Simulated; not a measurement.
# BeTe: band gap by functional

BeTe (space group F4̄3m, No. 216), a = 5.664 Å. Every run used the same cell, in the unnamed code. It was relaxed with PBE.

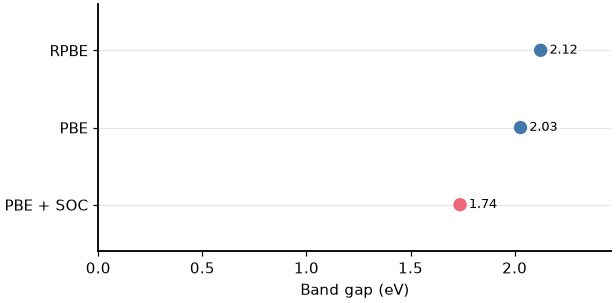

PBE + SOC gives the smallest gap, 1.74 eV, and RPBE the largest, 2.12 eV. Spin–orbit coupling (SOC) lowers the gap of PBE by 0.29 eV. All place the valence top at Γ and the conduction bottom at X.

Values given without a source come from calculations.

Measured cost of this study's runs, whether or not they are used above (BeTe, 2 atoms), all on 2 threads of Arm Neoverse V2, shared host:

| program | run | level | k-mesh | cutoff | dense mesh | runs | wall time |
| --- | --- | --- | --- | --- | --- | --- | --- |
| unnamed code | SCF | PBE | 6×6×6 | 420 eV | – | 1 | 1.2 s |
| unnamed code | cell relaxation | PBE | 8×8×8 | 420 eV | – | 2 | 2.2 to 5.3 s each |
| unnamed code | SCF | PBE | 8×8×8 | 420 eV | – | 1 | 1.1 s |
| unnamed code | SCF | PBE, spin-orbit | 8×8×8 | 420 eV | – | 2 | 5 to 5.8 s each |
| unnamed code | SCF, dense-mesh levels and bands, from a saved state | PBE | 8×8×8 | 420 eV | 20×20×20 | 1 | 7.6 s |
| unnamed code | SCF and states at listed k-points, from a saved state | PBE | 8×8×8 | 420 eV | – | 1 | 3.6 s |
| BoltzTraP2 | BoltzTraP2 interpolation and integration | PBE | – | – | 20×20×20 | 1 | 6 s |
| unnamed code | SCF and states at listed k-points | PBE | 6×6×6 | 420 eV | – | 4 | 1 to 1.7 s each |
| unnamed code | relaxation of atoms and states at listed k-points | PBE | 6×6×6 | 420 eV | – | 2 | 3.7 to 3.8 s each |
| unnamed code | DFPT phonons | PBE | 8×8×8 | 420 eV | – | 1 | 25 s |
| unnamed code | SCF, dense-mesh levels and bands, from a saved state | PBE, spin-orbit | 8×8×8 | 420 eV | 18×18×18 | 1 | 35 s |
| unnamed code | SCF and states at listed k-points, from a saved state | PBE, spin-orbit | 8×8×8 | 420 eV | – | 1 | 20 s |
| BoltzTraP2 | BoltzTraP2 interpolation and integration | PBE, spin-orbit | – | – | 18×18×18 | 1 | 8 s |
